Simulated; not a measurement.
# Neighbours in ZrNBr, shell by shell

ZrNBr (space group Pmmn, No. 59), with a = 3.603 Å, b = 4.107 Å and c = 8.680 Å. Cell and atoms were relaxed with PBE with D3(BJ) dispersion.

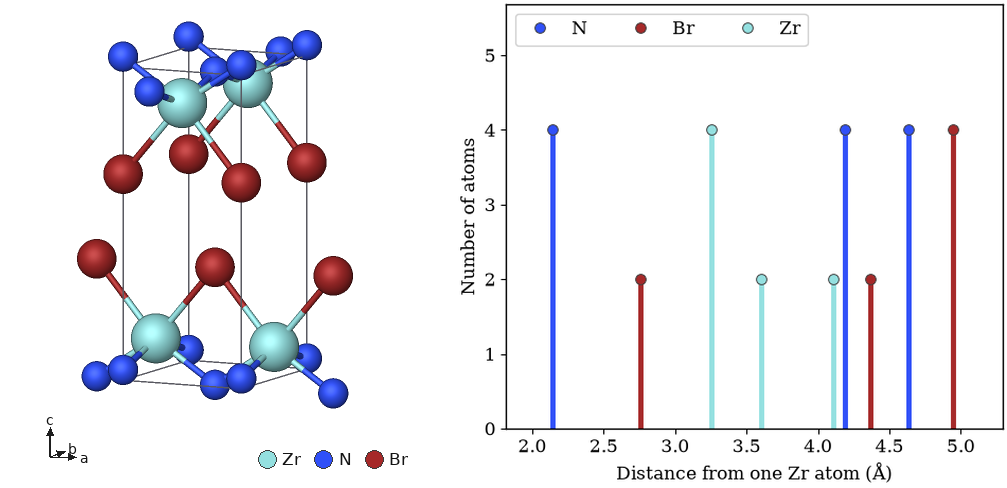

Counting outward from one Zr, the atoms come in shells: 4 N at 2.14 Å, 2 Br at 2.76 Å, 4 Zr at 3.25 Å and 2 Zr at 3.60 Å. These are the distances at which a pair distribution function of the crystal peaks. The nearest other Zr atoms lie 3.25 Å away, 1.52 times as far as the first shell.

| distance (Å) | element | atoms |
| --- | --- | --- |
| 2.143 | N | 4 |
| 2.757 | Br | 2 |
| 3.253 | Zr | 4 |
| 3.603 | Zr | 2 |
| 4.107 | Zr | 2 |
| 4.190 | N | 4 |
| 4.366 | Br | 2 |
| 4.634 | N | 4 |
| 4.946 | Br | 4 |

Measured cost: 19 s on 8 threads of Intel Xeon Platinum 8375C at 2.90GHz (Ice Lake), shared host (cell relaxation, PBE+D3(BJ), ZrBrN, 6 atoms, k-mesh 6×6×4, cutoff 420 eV).
